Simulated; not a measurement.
# GeHO (doublet): correlated methods under varied settings at distance Ge1–O2 = 3.543 Å

What do other methods, bases and active spaces give for GeHO (doublet) at this geometry, and how long do they take?

Method: the settings change from run to run; program: unnamed code, Gaussian basis.

## Step 1: What is computed

The geometry derives from a PBE0/def2-TZVP stationary point (not a proven minimum). One bond is set to the value named and the two fragments are kept rigid. No spin-orbit coupling is included. The filled d shell of Ge may be among the frozen orbitals whatever the setting's name suggests; the logs give the count.

3 atoms, charge 0, spin multiplicity 2.

Atoms are counted from 1 here; the program's logs count them from 0.

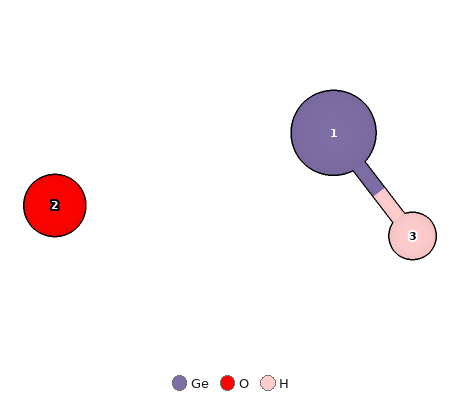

The geometry (germanium purple, oxygen red, hydrogen pink); atoms are numbered from 1 in the order of the file.

As a file:

```xyz
3
charge 0, multiplicity 2
Ge    0.0000   -0.0687    0.6218
O     0.0000    0.2269   -2.9089
H     0.0000    1.3475    1.3639
```

## Step 2: CISD/cc-pVDZ

in.yaml

```yaml
crystal:
  periodic: [false, false, false]
  atoms:
    - {symbol: Ge, position_ang: [0.000000, -0.068685, 0.621772]}
    - {symbol: O, position_ang: [0.000000, 0.226948, -2.908872]}
    - {symbol: H, position_ang: [0.000000, 1.347545, 1.363857]}
basis:
  gaussian: {orbitals: cc-pVDZ}
magnetization: {spin_polarized: false, initial_magnetization: 1}
correlation: {active_space: {ras: {orbitals: [5, 1, 25], electrons: 11, max_holes: 2, max_particles: 2}, fixed_orbitals: true}}
accuracy: high
output: {forces: true}
```

Launch:

```sh
$ dft run in.yaml --threads 1 --pin off --events-out ev --progress --plain --max-ram 2393MiB
```

The program printed, cut to the lines that bear on the results:

```text
Functional definition: HF
  name "HF"
  cite "Fock, Z. Phys. 61, 126 (1930) doi:10.1007/BF01340294"
  parent pbe
[...]
824 factors; integrals over basis functions are off by at most 4.4e-9 eV
[...]
mean field -58518.85413450 eV, -2150.5282239389 hartree, gradient 2.1e-8 eV, S^2 0.750000; 21 other end points of the search recorded, 0 dependent functions left out
reference -58518.85413450 eV, -2150.5282239389 hartree; 21, 20 occupied and 25, 26 virtual orbitals, 824 factors
state -58524.75027650 eV, -2150.7449031607 hartree
[...]
Total energy: -58524.75027650 eV, -2150.7449031607 hartree
Atom 0 at     0.000000    -0.068685     0.621772 Å, force     0.000000     0.023316    -0.312888 eV/Å
Atom 1 at     0.000000     0.226948    -2.908872 Å, force    -0.000000    -0.010437     0.371080 eV/Å
Atom 2 at     0.000000     1.347545     1.363857 Å, force     0.000000    -0.012879    -0.058192 eV/Å
Dipole moment:     0.000000    -0.022403     0.247811 e Å
```

Run time: 11 s. Hardware: 1 thread of Arm Neoverse V2, shared host.

From the report: 21,528 determinants.

## Step 3: BCCD on UHF/6-31G

in.yaml

```yaml
crystal:
  periodic: [false, false, false]
  atoms:
    - {symbol: Ge, position_ang: [0.000000, -0.068685, 0.621772]}
    - {symbol: O, position_ang: [0.000000, 0.226948, -2.908872]}
    - {symbol: H, position_ang: [0.000000, 1.347545, 1.363857]}
basis:
  gaussian: {orbitals: 6-31G}
magnetization: {spin_polarized: true, initial_magnetization: 1}
correlation: {method: bccd, electrons: outside_noble_gas}
scf: {omitted_lower_state_checks: [cluster_reference]}
```

Launched as before.

The program printed, cut to the lines that bear on the results:

```text
Functional definition: HF
  name "HF"
  cite "Fock, Z. Phys. 61, 126 (1930) doi:10.1007/BF01340294"
  parent pbe
[...]
359 factors; integrals over basis functions are off by at most 6.0e-4 eV
[...]
mean field -58513.54681151 eV, -2150.3331834164 hartree, gradient 5.8e-6 eV, S^2 1.756570; 22 other end points of the search recorded, 0 dependent functions left out
15 core orbitals not correlated: weight in the atoms' cores, before any rotation towards them, 0.999 or more for the frozen orbitals, at most 0.000 for the correlated occupied ones
reference -58513.54681151 eV, -2150.3331834164 hartree; 6, 5 occupied and 19, 20 virtual orbitals, 359 factors
second order -2.22940949 eV of doubles, -0.00000000 eV of singles
cycle   1  -2.63901158 eV  change   -4.1e-1 eV  update   5.6e-2
[...]
cycle  41  -2.84622858 eV  change   -1.7e-6 eV  update   1.2e-5
Total energy: -58516.39304009 eV, -2150.4377803873 hartree
Checks for a lower state left out: cluster_reference
```

It took 5.5 s on 1 thread of Arm Neoverse V2, shared host.

From the report: ⟨S²⟩ of the determinant 1.757 (pure doublet: 0.75); correlation -2.8462 eV; largest double amplitude 0.07. The determinant is far from a pure spin state, so its energy mixes those of several spin states (harmless only where they are near-degenerate, as at dissociation).

## Step 4: CASSCF(1,8)/cc-pVDZ

in.yaml

```yaml
crystal:
  periodic: [false, false, false]
  atoms:
    - {symbol: Ge, position_ang: [0.000000, -0.068685, 0.621772]}
    - {symbol: O, position_ang: [0.000000, 0.226948, -2.908872]}
    - {symbol: H, position_ang: [0.000000, 1.347545, 1.363857]}
basis:
  gaussian: {orbitals: cc-pVDZ}
magnetization: {spin_polarized: false, initial_magnetization: 1}
correlation: {active_space: {window: {electrons: 1, orbitals: 8}, states: [{multiplicity: 2, weights: [1, 1, 1, 1]}]}}
scf: {lower_state_search: off}
```

Launched as before.

The program printed, cut to the lines that bear on the results:

```text
Functional definition: HF
  name "HF"
  cite "Fock, Z. Phys. 61, 126 (1930) doi:10.1007/BF01340294"
  parent pbe
[...]
810 factors; integrals over basis functions are off by at most 1.3e-7 eV
[...]
mean field -58518.85413434 eV, -2150.5282239330 hartree, gradient 1.2e-6 eV, S^2 0.750000; 0 other end points of the search recorded, 0 dependent functions left out
reference -58518.85413434 eV, -2150.5282239330 hartree; 21, 20 occupied and 25, 26 virtual orbitals, 810 factors
state -58518.61773780 eV, -2150.5195365204 hartree
state -58518.53245751 eV, -2150.5164025277 hartree
state -58516.34233960 eV, -2150.4359171787 hartree
state -58513.30383209 eV, -2150.3242540876 hartree
Total energy: -58516.69909175 eV, -2150.4490275786 hartree
Checks for a lower state left out: stability, starts, cluster_reference, orbital_swaps, neighbouring_geometries, increment
```

Wall time 1.8 s (1 thread of Arm Neoverse V2, shared host).

From the report: 8 determinants; active occupations (of the averaged states) 0.25, 0.25, 0.25, 0.25, 0.00, 0.00, 0.00, 0.00.

## Step 5: HF/6-31G*

in.yaml

```yaml
crystal:
  periodic: [false, false, false]
  atoms:
    - {symbol: Ge, position_ang: [0.000000, -0.068685, 0.621772]}
    - {symbol: O, position_ang: [0.000000, 0.226948, -2.908872]}
    - {symbol: H, position_ang: [0.000000, 1.347545, 1.363857]}
basis:
  gaussian: {orbitals: "6-31G*"}
magnetization: {spin_polarized: false, initial_magnetization: 1}
hamiltonian: {xc: hf}
output: {orbitals: {seedname: orbitals}}
```

Same command.

The program printed, cut to the lines that bear on the results:

```text
Functional definition: HF
  name "HF"
  cite "Fock, Z. Phys. 61, 126 (1930) doi:10.1007/BF01340294"
  parent pbe
[...]
467 factors; integrals over basis functions are off by at most 4.7e-4 eV
[...]
mean field -58511.63872217 eV, -2150.2630624266 hartree, gradient 1.7e-6 eV, S^2 0.750000; 11 other end points of the search recorded, 0 dependent functions left out
reference -58511.63872217 eV, -2150.2630624266 hartree; 21, 20 occupied and 31, 32 virtual orbitals, 467 factors
Total energy: -58511.63872217 eV, -2150.2630624266 hartree
```

Run time: 4.3 s. Hardware: 1 thread of Arm Neoverse V2, shared host.

## Step 6: MP2 on ROHF/def2-mTZVP

in.yaml, as its differences from that of step 5:

```diff
@@ -7,5 +7,5 @@
 basis:
-  gaussian: {orbitals: "6-31G*"}
+  gaussian: {orbitals: def2-mTZVP}
 magnetization: {spin_polarized: false, initial_magnetization: 1}
-hamiltonian: {xc: hf}
-output: {orbitals: {seedname: orbitals}}
+correlation: {method: mp2, electrons: outside_noble_gas}
+accuracy: high
```

Same command.

The program printed, cut to the lines that bear on the results:

```text
Functional definition: HF
  name "HF"
  cite "Fock, Z. Phys. 61, 126 (1930) doi:10.1007/BF01340294"
  parent pbe
[...]
1010 factors; integrals over basis functions are off by at most 7.4e-9 eV
[...]
mean field -58520.37468903 eV, -2150.5841032871 hartree, gradient 8.0e-8 eV, S^2 0.750000; 21 other end points of the search recorded, 0 dependent functions left out
[...]
unrestricted determinant -58522.63387574 eV, -2150.6671268675 hartree, S^2 1.7455
15 core orbitals not correlated: weight in the atoms' cores, before any rotation towards them, 1.000 or more for the frozen orbitals, at most 0.000 for the correlated occupied ones
reference -58520.37468903 eV, -2150.5841032871 hartree; 6, 5 occupied and 42, 43 virtual orbitals, 1010 factors
second order -6.93902453 eV of doubles, -0.08194825 eV of singles
Total energy: -58527.39566181 eV, -2150.8421192779 hartree
```

Wall time 14 s (1 thread of Arm Neoverse V2, shared host).

## Step 7: CCSD on UHF/cc-pVDZ

in.yaml

```yaml
crystal:
  periodic: [false, false, false]
  atoms:
    - {symbol: Ge, position_ang: [0.000000, -0.068685, 0.621772]}
    - {symbol: O, position_ang: [0.000000, 0.226948, -2.908872]}
    - {symbol: H, position_ang: [0.000000, 1.347545, 1.363857]}
basis:
  gaussian: {orbitals: cc-pVDZ, point_charges: [{charge: -1.00, position_ang: [4.330, -0.903, -0.743]}]}
magnetization: {spin_polarized: true, initial_magnetization: 1}
correlation: {method: ccsd, electrons: outside_noble_gas}
accuracy: high
scf: {lower_state_search: light}
output: {forces: true}
```

Launched as before.

The program printed, cut to the lines that bear on the results:

```text
Functional definition: HF
  name "HF"
  cite "Fock, Z. Phys. 61, 126 (1930) doi:10.1007/BF01340294"
  parent pbe
[...]
823 factors; integrals over basis functions are off by at most 4.4e-9 eV
[...]
mean field -58522.51791412 eV, -2150.6628653565 hartree, gradient 3.5e-8 eV, S^2 1.752197; 26 other end points of the search recorded, 0 dependent functions left out
determinant -58522.51791412 eV, -2150.6628653565 hartree, with singles and doubles -58527.97668624 eV, -2150.8634715319 hartree
determinant -58522.48937256 eV, -2150.6618164736 hartree, with singles and doubles -58527.94778685 eV, -2150.8624094989 hartree
determinant -58522.42776586 eV, -2150.6595524690 hartree, with singles and doubles -58527.87021309 eV, -2150.8595587157 hartree
determinant -58522.34387933 eV, -2150.6564696959 hartree, with singles and doubles -58527.79759179 eV, -2150.8568899322 hartree
[...]
determinant -58519.03406779 eV, -2150.5348363653 hartree, with singles and doubles -58526.66187914 eV, -2150.8151532621 hartree
15 core orbitals not correlated: weight in the atoms' cores, before any rotation towards them, 1.000 or more for the frozen orbitals, at most 0.000 for the correlated occupied ones
reference -58522.51791412 eV, -2150.6628653565 hartree; 6, 5 occupied and 25, 26 virtual orbitals, 823 factors
second order -4.45233307 eV of doubles, -0.00000000 eV of singles
cycle   1  -5.46081353 eV  change    1.1e-6 eV  update   8.2e-6
[...]
cycle 123  -5.46081114 eV  change   3.8e-11 eV  update   1.4e-9
[...]
Total energy: -58527.97872526 eV, -2150.8635464646 hartree
Atom 0 at     0.000000    -0.068685     0.621772 Å, force     0.060035    -0.272363    -0.248108 eV/Å
Atom 1 at     0.000000     0.226948    -2.908872 Å, force    -0.005722     0.004038     0.123787 eV/Å
Atom 2 at     0.000000     1.347545     1.363857 Å, force     0.067604     0.223113     0.069643 eV/Å
Dipole moment:     0.143463    -0.066712     0.014992 e Å
```

It took 64 s on 1 thread of Arm Neoverse V2, shared host.

From the report: ⟨S²⟩ of the determinant 1.752 (pure doublet: 0.75); correlation -5.4608 eV; T1 0.017; largest double amplitude 0.08. The determinant is far from a pure spin state, so its energy mixes those of several spin states (harmless only where they are near-degenerate, as at dissociation).

## Step 8: BCCD/cc-pVDZ

in.yaml

```yaml
crystal:
  periodic: [false, false, false]
  atoms:
    - {symbol: Ge, position_ang: [0.000000, -0.068685, 0.621772]}
    - {symbol: O, position_ang: [0.000000, 0.226948, -2.908872]}
    - {symbol: H, position_ang: [0.000000, 1.347545, 1.363857]}
basis:
  gaussian: {orbitals: cc-pVDZ}
magnetization: {spin_polarized: false, initial_magnetization: 1}
hamiltonian: {xc: {name: PBE}}
correlation: {method: bccd, electrons: valence}
accuracy: high
output: {forces: true}
```

The command is unchanged.

The program printed, cut to the lines that bear on the results:

```text
Functional definition: PBE
  name "PBE"
  cite "Perdew, Burke & Ernzerhof, Phys. Rev. Lett. 77, 3865 (1996) doi:10.1103/PhysRevLett.77.3865"
  parent pbe
[...]
824 factors; integrals over basis functions are off by at most 4.4e-9 eV
[...]
mean field -58563.42880507 eV, -2152.1663128687 hartree, gradient 6.6e-9 eV, S^2 0.750000; 7 other end points of the search recorded, 0 dependent functions left out
[...]
unrestricted determinant -58521.31872998 eV, -2150.6187961524 hartree, S^2 1.7451
10 core orbitals not correlated: weight in the atoms' cores, before any rotation towards them, 1.000 or more for the frozen orbitals, at most 0.000 for the correlated occupied ones
reference -58516.74962127 eV, -2150.4508845040 hartree; 11, 10 occupied and 25, 26 virtual orbitals, 824 factors
second order -9.99148873 eV of doubles, -2.17563818 eV of singles
cycle   1  -7.01109321 eV  change     2.9e0 eV  update   4.5e-1
[...]
cycle  88  -11.43389627 eV  change   1.7e-10 eV  update   1.3e-9
WARN: these amplitudes may be one of several solutions (largest doubles amplitude 0.07, level shift 4.54 eV)
[...]
Total energy: -58528.18351753 eV, -2150.8710724417 hartree
Atom 0 at     0.000000    -0.068685     0.621772 Å, force    -0.000000    -0.039735    -0.111056 eV/Å
Atom 1 at     0.000000     0.226948    -2.908872 Å, force    -0.000000     0.003631     0.127884 eV/Å
Atom 2 at     0.000000     1.347545     1.363857 Å, force     0.000000     0.036105    -0.016828 eV/Å
Dipole moment:    -0.000000    -0.012191     0.058097 e Å
```

Run time: 53 s. Hardware: 1 thread of Arm Neoverse V2, shared host; peak memory 0.29 GiB.

From the report: correlation -11.4339 eV; largest double amplitude 0.07. The report flags that the cluster equations may have other roots.

## Step 9: CCSD on ROHF/6-31G*

in.yaml, as its differences from that of step 8:

```diff
@@ -7,7 +7,6 @@
 basis:
-  gaussian: {orbitals: cc-pVDZ}
+  gaussian: {orbitals: "6-31G*"}
 magnetization: {spin_polarized: false, initial_magnetization: 1}
-hamiltonian: {xc: {name: PBE}}
-correlation: {method: bccd, electrons: valence}
-accuracy: high
+correlation: {method: ccsd, electrons: outside_noble_gas}
+scf: {lower_state_search: full}
 output: {forces: true}
```

The command is unchanged.

The program printed, cut to the lines that bear on the results:

```text
Functional definition: HF
  name "HF"
  cite "Fock, Z. Phys. 61, 126 (1930) doi:10.1007/BF01340294"
  parent pbe
[...]
467 factors; integrals over basis functions are off by at most 4.7e-4 eV
[...]
mean field -58511.63872217 eV, -2150.2630624266 hartree, gradient 2.9e-6 eV, S^2 0.750000; 34 other end points of the search recorded, 0 dependent functions left out
[...]
determinant -58511.63872217 eV, -2150.2630624266 hartree, with singles and doubles -58517.71274617 eV, -2150.4862786913 hartree
determinant -58511.57882872 eV, -2150.2608613828 hartree, with singles and doubles -58517.59756210 eV, -2150.4820457550 hartree
determinant -58511.57549904 eV, -2150.2607390195 hartree, with singles and doubles -58517.66905605 eV, -2150.4846731090 hartree
determinant -58511.55106635 eV, -2150.2598411346 hartree, with singles and doubles -58519.02759163 eV, -2150.5345983707 hartree
[...]
15 core orbitals not correlated: weight in the atoms' cores, before any rotation towards them, 1.000 or more for the frozen orbitals, at most 0.000 for the correlated occupied ones
reference -58511.55106635 eV, -2150.2598411346 hartree; 6, 5 occupied and 31, 32 virtual orbitals, 467 factors
second order -6.42165165 eV of doubles, -0.08188038 eV of singles
cycle   1  -8.52698461 eV  change   -3.3e-6 eV  update   3.4e-6
[...]
cycle  33  -8.52697988 eV  change   1.9e-10 eV  update   2.2e-9
WARN: the results are in doubt because among natural orbitals the method converges to other amplitudes
[...]
Total energy: -58520.07804623 eV, -2150.5732018653 hartree
Atom 0 at     0.000000    -0.068685     0.621772 Å, force     0.000000    -0.292199    -0.146099 eV/Å
Atom 1 at     0.000000     0.226948    -2.908872 Å, force    -0.000000     0.001146    -0.004490 eV/Å
Atom 2 at     0.000000     1.347545     1.363857 Å, force    -0.000000     0.291054     0.150589 eV/Å
Dipole moment:     0.000000     0.046213     0.026661 e Å
In doubt: among natural orbitals the method converges to other amplitudes
```

Run time: 40 s. Hardware: 1 thread of Arm Neoverse V2, shared host.

From the report: correlation -8.5270 eV; T1 0.275; largest double amplitude 0.15. The program marks this result as in doubt; its last lines say why.

## Step 10: HF/cc-pVDZ

in.yaml, as its differences from that of step 9:

```diff
@@ -7,6 +7,6 @@
 basis:
-  gaussian: {orbitals: "6-31G*"}
+  gaussian: {orbitals: cc-pVDZ}
 magnetization: {spin_polarized: false, initial_magnetization: 1}
-correlation: {method: ccsd, electrons: outside_noble_gas}
+hamiltonian: {xc: hf}
 scf: {lower_state_search: full}
-output: {forces: true}
+output: {orbitals: {seedname: orbitals}}
```

Launched as before.

The program printed, cut to the lines that bear on the results:

```text
Functional definition: HF
  name "HF"
  cite "Fock, Z. Phys. 61, 126 (1930) doi:10.1007/BF01340294"
  parent pbe
[...]
503 factors; integrals over basis functions are off by at most 9.6e-4 eV
[...]
mean field -58518.85409353 eV, -2150.5282224333 hartree, gradient 2.1e-6 eV, S^2 0.750000; 9 other end points of the search recorded, 0 dependent functions left out
reference -58518.85409353 eV, -2150.5282224333 hartree; 21, 20 occupied and 25, 26 virtual orbitals, 503 factors
Total energy: -58518.85409353 eV, -2150.5282224333 hartree
```

Run time: 3.3 s. Hardware: 1 thread of Arm Neoverse V2, shared host.

## Step 11: The runs in one table

 † marks a result that the program doubts.

```
                                       level         correlated  functions  energy (eV)   time
                                CISD/cc-pVDZ  outside noble gas         46  -58524.7503   11 s
                           BCCD on UHF/6-31G  outside noble gas         40  -58516.3930  5.5 s
CASSCF(1,8)/cc-pVDZ (mean of several states)                            46  -58516.6991  1.8 s
                                   HF/6-31G*                            52  -58511.6387  4.3 s
                      MP2 on ROHF/def2-mTZVP  outside noble gas         63  -58527.3957   14 s
 CCSD on UHF/cc-pVDZ (beside a point charge)  outside noble gas         46  -58527.9787   64 s
            BCCD/cc-pVDZ (on PBE orbitals) †            valence         46  -58528.1835   53 s
                       CCSD on ROHF/6-31G* †  outside noble gas         52  -58520.0780   40 s
                                  HF/cc-pVDZ                            46  -58518.8541  3.3 s
```

## Step 12: What came out

| quantity | value |
| --- | --- |
| runs | 9 |
| quickest | CASSCF(1,8)/cc-pVDZ (mean of several states), 1.8 s |
| slowest | CCSD on UHF/cc-pVDZ (beside a point charge), 64 s |

**Reading.** Total energies in different bases, with other cores or another treatment of relativity can't be set against each other. CCSD on UHF/cc-pVDZ (beside a point charge) took 35 times as long as CASSCF(1,8)/cc-pVDZ (mean of several states); the jobs differ in more than the method.
